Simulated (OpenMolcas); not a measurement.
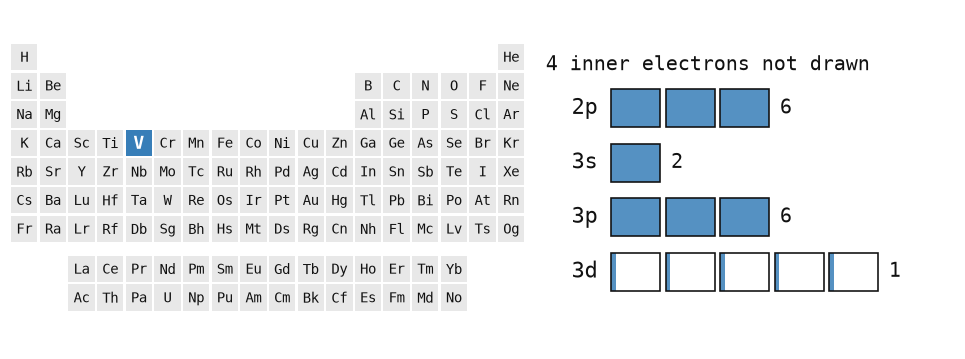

Fig. 1: Left, the place of vanadium in the periodic table; right, the outer shells of the leading configuration of the lowest level: a box for each of the 2l + 1 orbitals, shaded by the share of the shell that is filled, with the electron count at the right.

## Run report: V⁴⁺, multiconfigurational calculation

V⁴⁺, among 6 point charges of −1 e at 1.68 Å, octahedron (Oh), whose field is part of the energies. Computed at this level: state-averaged CASSCF, active space 1 electron in the shell 3d, basis ANO-RCC-VTZP, DKH2 scalar Hamiltonian, spin-orbit coupling by RASSI with atomic mean-field integrals (OpenMolcas).

## Input
```
&GATEWAY
Coord
1

V 0.0 0.0 0.0
Basis=ANO-RCC-VTZP
Group=XYZ
NoMove
AngMom=0.0 0.0 0.0
AMFI
XField
3 Angstrom 0
1.680000 0.000000 0.000000 -1.000000
0.000000 1.680000 0.000000 -1.000000
0.000000 0.000000 1.680000 -1.000000
&SEWARD
&RASSCF
FileOrb=start.orb
Symmetry=1
Spin=2
nActEl=1 0 0
Inactive=3 6
Ras2=5 0
CIRoot=5 5 1
SDav=5
CIMx=300
Iter=120 100
PrWF=0.3
OrbListing=Nothing
MaxOrb=0
>>> COPY $Project.JobIph JOB001
&RASSI
NrOfJobIphs=1 5
1 2 3 4 5
IphNames
JOB001
EJob
SpinOrbit
DIPRint=1.0
SOCoupling=1000.0
Subsets=2
Property=9
'ANGMOM' 1 'ANGMOM' 2 'ANGMOM' 3 'MLTPL  1' 1 'MLTPL  1' 2 'MLTPL  1' 3
'AMFI' 1 'AMFI' 2 'AMFI' 3
SOProperty=3
'ANGMOM' 1 'ANGMOM' 2 'ANGMOM' 3
```

The file start.orb holds starting orbitals from an earlier step. A driver script formed the levels outside the program, from RASSI's spin-orbit matrix and the active-space energies, averaged over the components of each term or state.

Hardware: 1 thread of Arm Neoverse V1, 24 GiB of memory available, shared host.

Command:
```bash
OMP_NUM_THREADS=1 MOLCAS_MEM=1689 MOLCAS_PROJECT=a pymolcas a.inp > a.log  # once for each step of the input, in one work folder
```

## Log (extracts)
```
--- SEWARD ---
Basis set label: V.ANO-RCC...6S5P3D2F1G.

      Electronic valence basis set:
      ------------------
      Associated Effective Charge  23.000000 au
      Associated Actual Charge     23.000000 au
      Nuclear Model: Point charge

      Shell  nPrim  nBasis  Cartesian Spherical Contaminant
         s      21       6        X
         p      15       5        X
         d      10       3                 X
         f       6       2                 X
         g       4       1                 X
                  Relativistic Douglas-Kroll-Hess integrals:
                    - DKH order of Hamiltonian: 2
                    - DKH order of Properties : 0
                  Atomic mean-field integrals
--- RASSCF ---
Wave function specifications:
      -----------------------------

      Number of closed shell electrons          18
      Number of electrons in active shells       1
      Max number of holes in RAS1 space          0
      Max nr of electrons in RAS3 space          0
      Number of inactive orbitals                9
      Number of active orbitals                  5
      Number of secondary orbitals              45
      Spin quantum number                      0.5
      State symmetry                             1
Orbital specifications:
      -----------------------

      Symmetry species                           1   2
                                                ag  au
      Frozen orbitals                            0   0
      Inactive orbitals                          3   6
      Active orbitals                            5   0
      RAS1 orbitals                              0   0
      RAS2 orbitals                              5   0
      RAS3 orbitals                              0   0
      Secondary orbitals                        22  23
      Deleted orbitals                           0   0
      Number of basis functions                 30  29
      Number of CSFs                             5
      Number of root(s) required                 5
      Iter CI   SX   CI       RASSCF       Energy    max ROT     max BLB   max BLB  Level Ln srch  Step   QN
          iter iter root      energy       change     param      element    value   shift minimum  type update
 Nr of preliminary CI iterations:   1
        1   1    9    0  -951.98174657    0.00E+00   3.11E-01*   6  12 2 -5.30E-01*  0.15   0.00    SX    NO
        2   1    9    0  -952.25193908   -2.70E-01* -8.84E-03    3  11 1 -9.12E-02*  0.32   0.00    SX    NO
        3   1    8    0  -952.25709736   -5.16E-03*  5.16E-03    2  11 1 -9.82E-03*  0.29   0.00    SX    NO
        4   1    7    0  -952.25722658   -1.29E-04* -6.17E-04    3  11 1 -2.67E-03*  0.30   0.00    SX    NO
        5   1    6    0  -952.25723017   -3.59E-06* -2.20E-04    2  11 1 -2.56E-04*  0.30   0.94    QN   YES
        6   1    5    0  -952.25723028   -1.10E-07* -2.03E-05    6   9 2  2.92E-05   0.30   1.07    QN   YES
        7   1    4    0  -952.25723028   -1.04E-09  -3.80E-06    3  11 1 -3.20E-06   0.30   0.93    QN   YES
      Convergence after  7 iterations
        8   1    4    0  -952.25723028   -1.56E-11  -3.80E-06    4  13 2  3.23E-07   0.30   0.93    QN   YES
      Natural orbitals and occupation numbers for root  1
      sym 1:  -0.000000   1.000000   0.000000   0.000000   0.000000
      Natural orbitals and occupation numbers for root  2
      sym 1:  -0.000000   0.000000   0.000000   1.000000   0.000000
      Natural orbitals and occupation numbers for root  3
      sym 1:   1.000000  -0.000000   0.000000   0.000000   0.000000
::    RASSCF root number  1 Total energy:   -952.26572788
::    RASSCF root number  2 Total energy:   -952.26572788
::    RASSCF root number  3 Total energy:   -952.26572788
::    RASSCF root number  4 Total energy:   -952.24448387
::    RASSCF root number  5 Total energy:   -952.24448387
--- RASSI ---
SPIN-FREE ENERGIES:
  (Shifted by EMIN (a.u.) =       -952.2657278841)

 SF State       Relative EMIN(au)   Rel lowest level(eV)    D:o, cm**(-1)      L_eff

     1             0.0000000000        0.0000000000              0.0000         2.0
     2             0.0000000000        0.0000000000              0.0000         2.0
     3             0.0000000000        0.0000000000              0.0000         2.0
     4             0.0212440097        0.5780789533           4662.5212         2.0
     5             0.0212440097        0.5780789533           4662.5212         2.0
     Dipole printing threshold changed to   1.00000000E+00
Eigenvalues of complex Hamiltonian:
   -----------------------------------
  (Shifted by EMIN (a.u.) =       -952.2657278841)

 SO State       Relative EMIN(au)   Rel lowest level(eV)    D:o, cm**(-1)     J-value

     1            -0.0006313347        0.0000000000              0.0000         1.0
     2            -0.0006313347        0.0000000000              0.0000         1.0
     3            -0.0006313347        0.0000000000              0.0000         1.8
     4            -0.0006313347        0.0000000000              0.0000         1.8
     5             0.0010929727        0.0469207959            378.4417         2.0
     6             0.0010929727        0.0469207959            378.4417         2.0
     7             0.0213288580        0.5975672865           4819.7052         1.2
     8             0.0213288580        0.5975672865           4819.7052         1.2
     9             0.0213288580        0.5975672865           4819.7052         2.2
    10             0.0213288580        0.5975672865           4819.7052         2.2
Weights of the five most important spin-orbit-free states for each spin-orbit state.

 SO State  Total energy (au)           Spin-free states, spin, and weights
 -------------------------------------------------------------------------------------------------------
    1        -0.000631       3 0.5  0.6641    1 0.5  0.1660    2 0.5  0.1660    5 0.5  0.0039    4 0.5  0.0000
    2        -0.000631       3 0.5  0.6641    1 0.5  0.1660    2 0.5  0.1660    5 0.5  0.0039    4 0.5  0.0000
    3        -0.000631       2 0.5  0.4981    1 0.5  0.4981    4 0.5  0.0039    3 0.5  0.0000    5 0.5  0.0000
    4        -0.000631       2 0.5  0.4981    1 0.5  0.4981    4 0.5  0.0039    3 0.5  0.0000    5 0.5  0.0000
    5         0.001093       2 0.5  0.3333    3 0.5  0.3333    1 0.5  0.3333    5 0.5  0.0000    4 0.5  0.0000
    6         0.001093       2 0.5  0.3333    3 0.5  0.3333    1 0.5  0.3333    5 0.5  0.0000    4 0.5  0.0000
    7         0.021329       5 0.5  0.9961    3 0.5  0.0026    1 0.5  0.0006    2 0.5  0.0006    4 0.5  0.0000
    8         0.021329       5 0.5  0.9961    3 0.5  0.0026    1 0.5  0.0006    2 0.5  0.0006    4 0.5  0.0000
    9         0.021329       4 0.5  0.9961    2 0.5  0.0019    1 0.5  0.0019    3 0.5  0.0000    5 0.5  0.0000
   10         0.021329       4 0.5  0.9961    2 0.5  0.0019    1 0.5  0.0019    3 0.5  0.0000    5 0.5  0.0000
 -------------------------------------------------------------------------------------------------------
```

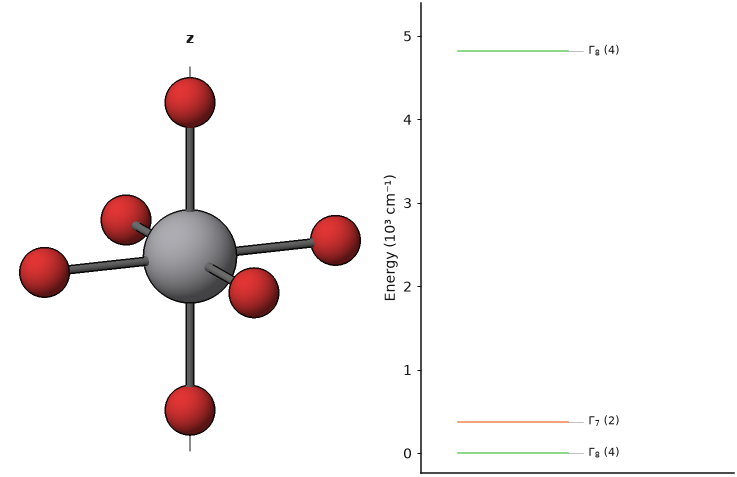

Fig. 2: V⁴⁺ (3d) among 6 point charges of −1 e at 1.68 Å, arranged as: octahedron (Oh), with its levels. Labels give the representation in O, Td, D4 or D3 as the site allows (double group for half-integer spin) where it could be assigned and, in brackets, the degeneracy; spin-free states, where drawn, share the zero of the spin-orbit levels. The ground level is Γ₈, 4-fold degenerate, 100 % from states of spin multiplicity 2. The next level lies at 378 cm⁻¹ (Γ₇).

## Key numbers

| quantity | value |
| --- | --- |
| outcome | converged |
| energy of the lowest spin-free term | −952.26573 hartree |
| energy of the lowest spin-orbit level | −952.26636 hartree |
| largest spread among components of a term | 0.0 cm⁻¹ |
| wall time | 1.7 s |

## Notes

Caveats: point charges lack covalency, field too small at true ligand charges.
